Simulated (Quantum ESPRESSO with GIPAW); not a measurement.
# Structure of NaI

NaI in the cubic space group Fm3̄m, a = 6.249 Å. The picture shows the structure after relaxing cell and atoms with LDA in Quantum ESPRESSO with GIPAW.

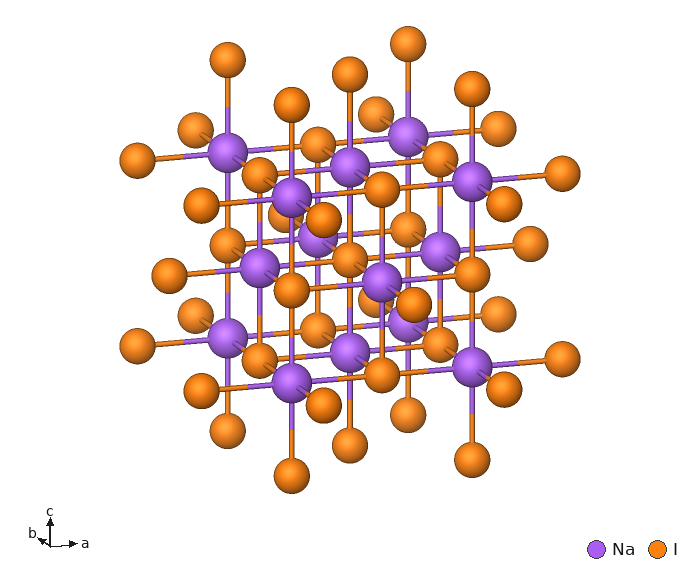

Atoms beyond the cell are drawn where they complete the neighbours of those inside.

Around each Na lie six I, at the corners of a regular octahedron, 3.12 Å away. The NaI₆ octahedra share edges and corners with one another. Each I is bound to six Na. Taken together, the bonds run through the whole crystal in three dimensions.

The conventional cell holds 4 formula units in 244.0 Å³, which makes a density of 4.08 g/cm³.

The run (Quantum ESPRESSO's pw.x, cell relaxation, LDA, NaI, 2 atoms, k-mesh 5×5×5, cutoff 75 Ry) took 75 s on 2 MPI ranks of Arm Neoverse V1, shared host.

[This study's Quantum ESPRESSO runs used a patched development version (8.0dev).]
